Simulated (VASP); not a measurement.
# Ba2H3NO6: formation energy of interstitial F, part 6 of 9

Wanted: what interstitial F costs in Ba2H3NO6 and how the lattice relaxes round it. The start is a cell from a database of measured crystal structures.

VASP 6.6.1, plane waves and PAW; the level of theory is named at each step.

So far. Step 6 (Relaxing the atoms): The run ended after 3 ionic steps, 0.003 eV below its first step, once the forces on the free atoms met EDIFFG = -0.03. Step 6 (Relaxing the atoms): Energy at zero smearing: -3.55410 eV.

## (7) Relaxing the defect, charge 0

This step: PBE, spin-polarised, with small moments to start from; plane waves and PAW (Ba_sv, O, N, H, F) (VASP 6.6.1).

System of this step: Ba4H6N2O12F. The cell holds 25 atoms: 4 Ba, 12 O, 2 N, 6 H and 1 F. Its edges and angles: a = 7.072 Å, b = 7.072 Å, c = 7.680 Å, α = 90.0°, β = 90.0°, γ = 120.0°. It derives from Ba2H3NO6. Nearest the centre at fractional (0.083, 0.083, 0.250): F25 at 0.07 Å, N17 at 1.98 Å, H19 at 2.03 Å, H23 at 2.03 Å, N18 at 2.03 Å, O15 at 2.04 Å, O16 at 2.10 Å, O13 at 2.51 Å.

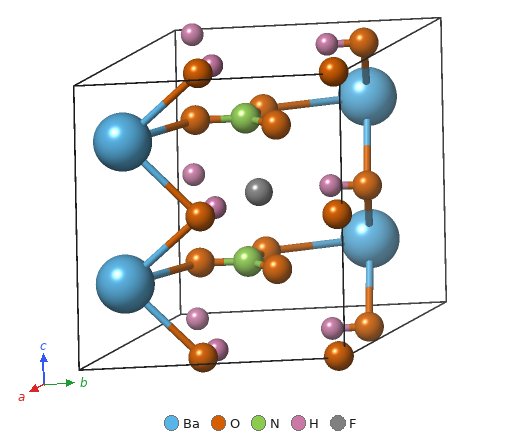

The cell of this step (barium blue, oxygen orange, nitrogen green, hydrogen pink, fluorine grey). Bonds to atoms that aren't drawn are left out. Some periodic images of atoms are drawn too.

Atoms within 3.3 Å of the defect's centre start slightly displaced, with symmetry off, so that a distortion can develop. The atoms relax at the host's fixed cell.

File INCAR:

```
SYSTEM = Ba4H6N2O12F
PREC = Normal
ENCUT = 400
EDIFF = 1E-05
NELM = 120
ISMEAR = 0
SIGMA = 0.05
LREAL = Auto
ALGO = Fast
GGA = PE
NBANDS = 88
ISPIN = 2
MAGMOM = 0 0 0 0 0 0 0 0 0 0 0 0 0 0 0 0 0.6 0 0.6 0 0 0 0.6 0 0.6
LORBIT = 11
LWAVE = True
LCHARG = .TRUE.
KPAR = 4
IBRION = 2
NSW = 50
ISIF = 2
EDIFFG = -0.03
POTIM = 0.4
MAXMIX = 40
ISYM = 0
```

File POSCAR:

```
Ba4H6N2O12F
1.0
    7.0720693594      0.0000000000      0.0000000000
   -3.5360346797      6.1245917225      0.0000000000
    0.0000000000      0.0000000000      7.6799165678
Ba O N H F
4 12 2 6 1
Direct
    0.6666666700      0.3333333300      0.0000000000
    0.6666666700      0.3333333300      0.5000000000
    0.3333333300      0.6666666700      0.0000000000
    0.3333333300      0.6666666700      0.5000000000
    0.9896012700      0.4507900400      0.2451331100
    0.0000000000      0.4518617400      0.7500000000
    0.5524376700      0.5532447800      0.2494979100
    0.5481382600      0.5481382600      0.7500000000
    0.4559245500      0.0004605000      0.2470956700
    0.4518617400      0.0000000000      0.7500000000
    0.8157259700      0.9989754000      0.9993780200
    0.8233411300      0.0010514600      0.5013881900
    0.9969089900      0.8198862300      0.0030624400
    0.0032515600      0.8143538500      0.5059138300
    0.1871016900      0.1833059700      0.0010330400
    0.1817181100      0.1866206900      0.5076573400
    0.0108634800      0.0064417500      0.0013960300
    0.9948633600      0.9999781800      0.5025643800
    0.9955024300      0.3157284700      0.2516791700
    0.0000000000      0.3137930500      0.7500000000
    0.6814905600      0.6804769300      0.2567944800
    0.6862069500      0.6862069500      0.7500000000
    0.3237439600      0.0064675100      0.2524740600
    0.3137930500      0.0000000000      0.7500000000
    0.0860788400      0.0803066500      0.2571173100
```

File KPOINTS:

```
Automatic mesh
0
Gamma
2 2 2
0 0 0
```

PAW data sets: Ba_sv, O, N, H and F (PBE family, release 64).

The run is started by

```console
> mpirun -np 4 vasp_std
```

Output:

```text
[banner, memory and clock lines left out]
running    4 mpi-ranks, on    1 nodes
[...]
LDA part: xc-table for (Slater+PW92), standard interpolation
 POSCAR, INCAR and KPOINTS ok, starting setup
[...]
entering main loop
       N       E                     dE             d eps       ncg     rms          rms(c)
DAV:   1     0.829303008092E+03    0.82930E+03   -0.59939E+04  2816   0.115E+03
DAV:   2    -0.884911320094E+02   -0.91779E+03   -0.88874E+03  3616   0.294E+02
DAV:   3    -0.156931245065E+03   -0.68440E+02   -0.67867E+02  3472   0.858E+01
DAV:   4    -0.159134743993E+03   -0.22035E+01   -0.21999E+01  4384   0.129E+01
[...]
RMM:  27    -0.141050147888E+03   -0.14996E-04   -0.39156E-05  2133   0.180E-02    0.203E-02
RMM:  28    -0.141050188656E+03   -0.40769E-04   -0.13440E-05  1821   0.154E-02    0.127E-02
RMM:  29    -0.141050192894E+03   -0.42378E-05   -0.60439E-06  1706   0.837E-03
   1 F= -.14105019E+03 E0= -.14104346E+03  d E =-.141050E+03  mag=     0.9778
[... from here on, the cycles between the ionic steps are left out ...]
   2 F= -.13927170E+03 E0= -.13926679E+03  d E =0.177849E+01  mag=     0.9679
   5 F= -.14169597E+03 E0= -.14169021E+03  d E =-.112473E+00  mag=     0.9486
   9 F= -.14212483E+03 E0= -.14211740E+03  d E =-.140413E+00  mag=     0.9764
  13 F= -.14267071E+03 E0= -.14266338E+03  d E =-.318631E+00  mag=     0.9583
  17 F= -.14291472E+03 E0= -.14290684E+03  d E =-.481003E-01  mag=     0.9578
  21 F= -.14296413E+03 E0= -.14295577E+03  d E =-.294657E-01  mag=     0.9412
  25 F= -.14298532E+03 E0= -.14297644E+03  d E =-.163875E-01  mag=     0.9291
  29 F= -.14301187E+03 E0= -.14300265E+03  d E =-.118369E-01  mag=     0.9047
  33 F= -.14304152E+03 E0= -.14303235E+03  d E =-.192172E-01  mag=     0.8427
  37 F= -.14305621E+03 E0= -.14304753E+03  d E =-.124969E-01  mag=     0.7936
  41 F= -.14307022E+03 E0= -.14306254E+03  d E =-.815120E-02  mag=     0.7657
  45 F= -.14308149E+03 E0= -.14307451E+03  d E =-.480453E-02  mag=     0.7574
  49 F= -.14309093E+03 E0= -.14308492E+03  d E =-.251974E-02  mag=     0.7521
  50 F= -.14309187E+03 E0= -.14308601E+03  d E =-.346388E-02  mag=     0.7519
[...]
writing wavefunctions
```

The job ended after 32 min (4 MPI ranks of Intel Xeon Platinum 8259CL at 2.50GHz (Skylake/Cascade Lake), shared host; peak memory 1.8 GiB).

From OUTCAR (step 7):

```text
 spin component 1
 k-point     1 :       0.0000    0.0000    0.0000
  band No.  band energies     occupation
    ...
     63      -0.5825      1.00000
     64      -0.5589      1.00000
     65      -0.5355      1.00000
     66      -0.5131      1.00000
     67      -0.3909      0.99985
     68      -0.1824      0.01147
     69       2.9285      0.00000
     70       3.5281      0.00000
     71       4.6735      0.00000
     72       5.1332      0.00000
    ...

 k-point     2 :       0.5000    0.0000    0.0000
  band No.  band energies     occupation
    ...
     64      -0.5468      1.00000
     65      -0.5376      1.00000
     66      -0.4419      1.00000
     67      -0.4070      0.99998
     68      -0.3856      0.99974
     69       2.9772      0.00000
     70       3.5248      0.00000
     71       5.3489      0.00000
     72       5.6427      0.00000
     73       6.0619      0.00000
    ...

  Total      -12.8447608    -11.3765006     -8.0918601      1.4847943      0.0363513     -0.0179379
  in kB      -61.8666282    -54.7947716    -38.9743420      7.1514930      0.1750854     -0.0863976
  external PRESSURE =     -51.8785806 kB  Pullay stress =       0.0000000 kB

 POSITION                                       TOTAL-FORCE (eV/Angst)
 -----------------------------------------------------------------------------------
      3.49690      1.99292      0.02905        -0.025237      0.020087      0.041107
      3.49261      1.99044      3.82281        -0.018939      0.017442     -0.035922
     -0.02248      4.02509      0.02618         0.018219     -0.014480      0.043561
     -0.02346      4.02109      3.82353         0.027232     -0.011768     -0.031938
      5.50665      2.60453      1.93257        -0.130391      0.093185     -0.023189
      5.41387      2.73773      5.76586        -0.008970     -0.002313      0.017878
      2.08066      3.60723      1.92844         0.028904      0.047754     -0.022886
      1.90948      3.31172      5.76195         0.045571      0.070399      0.020178
     -0.48116      6.05872      1.93092         0.082489     -0.033013     -0.014291
     -0.34013      6.06325      5.76479         0.054860     -0.010770      0.015415
      2.22335      6.05438      7.54060        -0.010209     -0.050356      0.041014
      2.21593      6.05558      3.98848         0.168783     -0.051056     -0.065281
      4.13606      4.95252      7.53625        -0.175201      0.185495      0.015145
      4.12621      4.95000      4.00479        -0.084307      0.094676     -0.075867
[...]
-----------------------------------------------------------------------------------
    total drift:                                0.004199      0.004632     -0.009382

  FREE ENERGIE OF THE ION-ELECTRON SYSTEM (eV)
  ---------------------------------------------------
  free  energy   TOTEN  =      -143.0918723542 eV

  energy  without entropy=     -143.0801419867  energy(sigma->0) =     -143.08600717

 magnetization (x)
# of ion       s       p       d       tot
------------------------------------------
    1       -0.000   0.005  -0.003   0.002
    2       -0.000   0.006  -0.003   0.002
    3       -0.000   0.005  -0.003   0.003
    4       -0.000   0.006  -0.003   0.003
    5        0.001   0.085   0.000   0.086
    6        0.001   0.057   0.000   0.058
    7        0.001   0.078   0.000   0.079
    8        0.001   0.040   0.000   0.041
    9        0.001   0.086   0.000   0.087
   10        0.001   0.058   0.000   0.058
   11        0.000   0.024   0.000   0.024
   12        0.000   0.028   0.000   0.028
   13        0.000   0.026   0.000   0.026
[...]
--------------------------------------------------
tot         -0.001   0.636  -0.010   0.625

[... 3 parts as in an earlier step ...]

[... 18 further parts left out ...]
[key lines of the parts left out:]
E-fermi :  -0.2628
```

The steps of the relaxation (22 of 50):

```
step  energy less that of the first step (eV)  largest force (eV/Å)
   1                                   0.0000                4.3482
   3                                  -0.5316                1.7082
   6                                  -0.7064                2.1149
   8                                  -0.9342                2.4240
  10                                  -1.2912                2.0337
  13                                  -1.6205                2.1650
  15                                  -1.8164                1.3754
  17                                  -1.8645                0.5453
  20                                  -1.8943                0.6150
  22                                  -1.9076                0.9563
  24                                  -1.9311                0.3237
  27                                  -1.9498                0.4589
  29                                  -1.9617                0.3040
  31                                  -1.9721                0.5832
  34                                  -1.9838                1.0845
  36                                  -2.0008                0.3830
  38                                  -2.0100                0.1738
  41                                  -2.0200                0.3209
  43                                  -2.0252                0.2543
  45                                  -2.0313                0.1800
  48                                  -2.0382                0.2335
  50                                  -2.0417                0.2556
```

The atoms that moved most (Å):

```
atom      dx      dy      dz  length
 F25   0.425   0.775  -0.032   0.884
 O15  -0.114  -0.142  -0.582   0.610
 O16  -0.074  -0.174   0.570   0.600
 H21   0.151   0.291  -0.050   0.332
 N17  -0.104  -0.119  -0.286   0.327
 N18  -0.017  -0.084   0.277   0.290
 H19   0.279  -0.046   0.000   0.283
  O7   0.130   0.219   0.012   0.255
```

The relaxed structure:

```
Ba O N H F
1.0
     7.07207    0.00000    0.00000
    -3.53604    6.12459    0.00000
     0.00000    0.00000    7.67992
Ba O N H F
4 12 2 6 1
Direct
  0.65716 0.32540 0.00378
  0.65636 0.32499 0.49777
  0.32542 0.65720 0.00341
  0.32496 0.65655 0.49786
  0.99128 0.42526 0.25164
  0.98903 0.44701 0.75077
  0.58870 0.58898 0.25110
  0.54036 0.54072 0.75026
  0.42659 0.98924 0.25143
  0.44690 0.98998 0.75063
  0.80865 0.98854 0.98186
  0.80770 0.98873 0.51934
  0.98916 0.80863 0.98129
  0.98756 0.80822 0.52146
  0.15938 0.16007 0.92519
  0.15700 0.15824 0.58187
  0.98651 0.98701 0.96414
  0.98555 0.98629 0.53868
  0.03127 0.30823 0.25168
  0.00019 0.31438 0.75145
  0.72659 0.72804 0.25026
  0.67897 0.67901 0.75056
  0.30977 0.02997 0.25156
  0.31413 0.00064 0.75128
  0.20936 0.20677 0.25292
```

The run used up its steps with a largest force of 0.26 eV/Å at its last finished step, so it is continued.

(Continued in part 7 of 9.)

[Lines on the potential files, build, host, timing and source positions are cut from VASP's logs without a mark.]

[Logs are printed without paths, hosts, clocks, repeated set-up lines and the standing remarks that a program may print on its own settings, such as how far it seeks lower states.]

[Hosts, paths, dates, database ids (printed as entryN), source tags and the programs' standing remarks are cut or masked in the printed files.]

[Runs that stopped without an error message from VASP are left out.]

[In band tables of VASP the shares of atoms and orbitals are scaled to a sum of 1 inside the atoms' spheres.]
